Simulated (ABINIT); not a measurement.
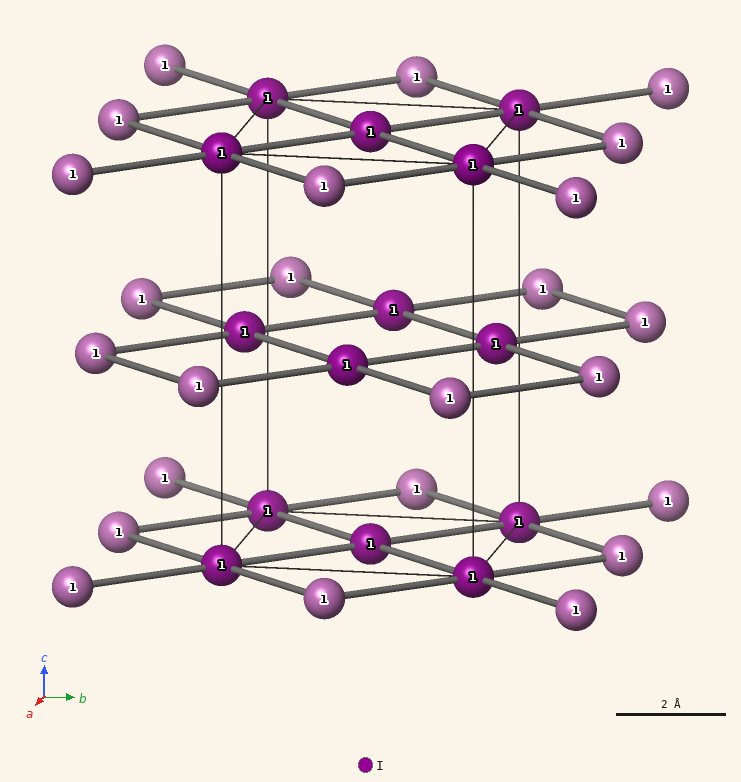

**Figure 1.** The input geometry (ball-and-stick view of the cell 4 times as large as that of the calculation, set on its symmetry axes, seen slightly off an axis; neighbours outside the cell are drawn fainter; atoms are numbered from 1 in the order of the input). An atom can appear more than once, as a periodic image.

# Optical-spectrum calculation, with input and output: I (part 1 of 2)

- system: I (Fmmm, 1 atom in the cell)
- method: Kohn-Sham DFT of a periodic cell, LDA, PseudoDojo NC SR LDA v0.4.1 standard, no spin polarisation (ABINIT 10.8.3)

The structure derives from a Materials Project entry.

The input:
```
# Datasets
ndtset 3

# Pseudopotentials
pp_dirpath "./"
pseudos "I.upf"

# Structure
acell 4.5697828522 4.4824981927 3.2252140458 Angstrom
rprim
     0.0000000000     0.5176614556     0.8555855407
     0.4890677860     0.0000000000     0.8722457800
     0.6797209226     0.7334708361     0.0000000000
ntypat 1
znucl 53
natom 1
typat 1
chkprim 0
chksymtnons 0
tolsym 1.0e-6
xred
            0.0            0.0            0.0

# Plane-wave basis
ecut 26.0

# k points
ngkpt 10 10 10
nshiftk 1
shiftk 0.0 0.0 0.0
istwfk *1

# Exchange and correlation
ixc 7

# Bands and occupations
occopt 3
tsmear 0.00183747

# SCF cycle
nstep 80

# Output
iomode 3
prteig 0
prtebands 0

# Dataset 1: ground state
nband1 8
tolvrs1 1.0e-12
prtden1 1
prtwf1 0
kptopt1 1

# Dataset 2: empty bands at fixed density
iscf2 -3
getden2 1
nband2 20
nbdbuf2 4
tolwfr2 1.0e-12
nstep2 120
prtden2 0
kptopt2 1

# Dataset 3: wave functions and velocity matrix elements in the full zone
optdriver3 8
wfk_task3 "wfk_optics_fullbz"
getwfk3 2
nband3 16
kptopt3 1
prtevk3 1
inclvkb3 2
```

File optic.abi:
```
&FILES
 ddkfile_1 = 'runo_DS3_1_EVK.nc',
 ddkfile_2 = 'runo_DS3_2_EVK.nc',
 ddkfile_3 = 'runo_DS3_3_EVK.nc',
 wfkfile = 'runo_DS3_WFK.nc'
/
&PARAMETERS
 broadening = 0.001837,
 domega = 0.002,
 maxomega = 0.8,
 scissor = 0.000000,
 tolerance = 0.002
/
&COMPUTATIONS
 num_lin_comp = 3,
 lin_comp = 11,22,33,
 num_nonlin_comp = 0
/
```

Hardware: 1 thread of Arm Neoverse V2, 24 GiB of memory available, shared host.

Command:
```bash
abinit run.abi > log 2>&1
optic optic.abi > optic.log 2>&1
```

The program's output:
```
.Version 10.8.3 of ABINIT
 DATASET    1 : space group Fm m m (# 69); Bravais oF (face-center ortho.)
================================================================================
 Values of the parameters that define the memory need for DATASET  1.
     intxc =       0    ionmov =       0      iscf =       7    lmnmax =       6
     lnmax =       6     mgfft =      40  mpssoang =       3    mqgrid =    3001
     natom =       1  nloc_mem =       1    nspden =       1   nspinor =       1
    nsppol =       1      nsym =       8    n1xccc =    2501    ntypat =       1
    occopt =       3   xclevel =       1
       mpw =        1758          nfft =       64000          nkpt =         171
================================================================================
================================================================================

 DATASET    2 : space group Fm m m (# 69); Bravais oF (face-center ortho.)
================================================================================
 Values of the parameters that define the memory need for DATASET  2.
     intxc =       0    ionmov =       0      iscf =      -3    lmnmax =       6
     lnmax =       6     mgfft =      40  mpssoang =       3    mqgrid =    3001
     natom =       1  nloc_mem =       1    nspden =       1   nspinor =       1
    nsppol =       1      nsym =       8    n1xccc =    2501    ntypat =       1
    occopt =       3   xclevel =       1
       mpw =        1758          nfft =       64000          nkpt =         171
================================================================================
================================================================================

 DATASET    3 : space group Fm m m (# 69); Bravais oF (face-center ortho.)
================================================================================
 Values of the parameters that define the memory need for DATASET  3.
     intxc =       0    ionmov =       0      iscf =       7    lmnmax =       6
     lnmax =       6     mgfft =      40  mpssoang =       3    mqgrid =    3001
     natom =       1  nloc_mem =       1    nspden =       1   nspinor =       1
    nsppol =       1      nsym =       8    n1xccc =    2501    ntypat =       1
    occopt =       3   xclevel =       1
       mpw =        1758          nfft =       64000          nkpt =         171
================================================================================
================================================================================

--------------------------------------------------------------------------------
------------- Echo of variables that govern the present computation ------------
--------------------------------------------------------------------------------
 -outvars: echo values of preprocessed input variables --------
            acell      8.6356380455E+00  8.4706939441E+00  6.0947712440E+00 Bohr
              amu      1.26904470E+02
          chkprim           0
      chksymtnons           0
             ecut      2.60000000E+01 Hartree
           getden1          0
           getden2          1
           getden3          0
           getwfk1          0
           getwfk2          0
           getwfk3          2
             iscf1          7
             iscf2         -3
             iscf3          7
                       outvar_i_n : Printing only first  50 k-points.
              ixc           7
           jdtset        1    2    3
                       outvar_i_n : Printing only first  50 k-points.
         kptrlatt       10    0    0      0   10    0      0    0   10
          kptrlen      6.09477124E+01
            natom           1
            nband1          8
            nband2         20
            nband3         16
           nbdbuf1          0
           nbdbuf2          4
           nbdbuf3          0
           ndtset           3
            ngfft          40      40      40
             nkpt         171
            nstep1         80
            nstep2        120
            nstep3         80
             nsym           8
           ntypat           1
                       prtocc : prtvol=0, do not print more k-points.
                       prtocc : prtvol=0, do not print more k-points.
                       prtocc : prtvol=0, do not print more k-points.
           occopt           3
        optdriver1          0
        optdriver2          0
        optdriver3          8
           prtden1          1
           prtden2          0
           prtden3          1
        prtebands           0
           prteig           0
           prtevk1          0
           prtevk2          0
           prtevk3          1
            prtwf1          0
            prtwf2          1
            prtwf3          1
            rprim      0.0000000000E+00  5.1766145560E-01  8.5558554070E-01
                       4.8906778600E-01  0.0000000000E+00  8.7224578000E-01
                       6.7972092260E-01  7.3347083610E-01  0.0000000000E+00
          spgroup          69
           tolsym      1.00000000E-06
           tolvrs1     1.00000000E-12
           tolvrs2     0.00000000E+00
           tolvrs3     0.00000000E+00
           tolwfr1     0.00000000E+00
           tolwfr2     1.00000000E-12
           tolwfr3     0.00000000E+00
           tsmear      1.83747000E-03 Hartree
            typat      1
         wfk_task1          0
         wfk_task2          0
         wfk_task3          7
                       outvars : Printing only first  50 k-points.
            znucl       53.00000

================================================================================

 chkinp: Checking input parameters for consistency, jdtset=   1.

 chkinp: Checking input parameters for consistency, jdtset=   2.

 chkinp: Checking input parameters for consistency, jdtset=   3.

================================================================================
== DATASET  1 ==================================================================

--- !DatasetInfo
iteration_state: {dtset: 1, }
dimensions: {natom: 1, nkpt: 171, mband: 8, nsppol: 1, nspinor: 1, nspden: 1, mpw: 1758, }
cutoff_energies: {ecut:  26.0, pawecutdg:  -1.0, }
electrons: {nelect:   7.00000000E+00, charge:   0.00000000E+00, occopt:   3.00000000E+00, tsmear:   1.83747000E-03, }
meta: {optdriver: 0, ionmov: 0, optcell: 0, iscf: 7, paral_kgb: 0, }
...

 Exchange-correlation functional for the present dataset will be:
  LDA: Perdew-Wang 92 LSD fit to Ceperley-Alder data - ixc=7
  J.P.Perdew and Y.Wang, PRB 45, 13244 (1992)

 Real(R)+Recip(G) space primitive vectors, cartesian coordinates (Bohr,Bohr^-1):
 R(1)=  0.0000000  4.4703370  7.3885270  G(1)= -0.1206930  0.1118484  0.0676725
 R(2)=  4.1427435  0.0000000  7.3885270  G(2)=  0.1206930 -0.1118484  0.0676725
 R(3)=  4.1427435  4.4703370  0.0000000  G(3)=  0.1206930  0.1118484 -0.0676725
 Unit cell volume ucvol=  2.7366306E+02 bohr^3
 Angles (23,13,12)=  7.05836908E+01  6.76855441E+01  4.17307651E+01 degrees

 getcut: wavevector=  0.0000  0.0000  0.0000  ngfft=  40  40  40
         ecut(hartree)=     26.000   => boxcut(ratio)=   2.01963

--- Pseudopotential description ------------------------------------------------
- pspini: atom type   1  psp file is ./I.upf
  53.00000   7.00000  180309                  znucl, zion, pspdat
12 -1012 2 -1 1182                            pspcod,pspxc,lmax,lloc,mmax
     nproj     2     2     2

   1.20309002E+02                                ecore*ucvol(ha*bohr**3)
--------------------------------------------------------------------------------

================================================================================

--- !BeginCycle
iteration_state: {dtset: 1, }
solver: {iscf: 7, nstep: 80, nline: 4, wfoptalg: 0, }
tolerances: {tolvrs: 1.00E-12, }
...

     iter   Etot(hartree)      deltaE(h)  residm     vres2
 ETOT  1  -13.005803171182    -1.301E+01 3.782E-02 9.740E+00
 ETOT  2  -13.010510474814    -4.707E-03 1.075E-02 5.600E-01
 ETOT  3  -13.010533151636    -2.268E-05 2.995E-02 5.382E-02
 ETOT  4  -13.010535286088    -2.134E-06 1.674E-03 6.559E-04
 ETOT  5  -13.010535328834    -4.275E-08 5.150E-04 6.552E-06
 ETOT  6  -13.010535329288    -4.533E-10 2.370E-04 7.461E-08
 ETOT  7  -13.010535329291    -3.288E-12 1.634E-04 2.688E-09
 ETOT  8  -13.010535329291    -6.750E-14 2.623E-04 6.804E-12
 ETOT  9  -13.010535329291     8.882E-14 2.444E-04 3.289E-14

 At SCF step    9       vres2   =  3.29E-14 < tolvrs=  1.00E-12 =>converged.

 Cartesian components of stress tensor (hartree/bohr^3)
  sigma(1 1)=  1.02099555E-04  sigma(3 2)= -7.40724814E-14
  sigma(2 2)=  1.14248780E-04  sigma(3 1)=  2.57026607E-15
  sigma(3 3)=  5.32445973E-05  sigma(2 1)=  1.27859270E-13
```

Cost: the ABINIT run behind this needed 2.9 min (wall time) on one thread of Arm Neoverse V2. The machine was shared, so the time is rough.
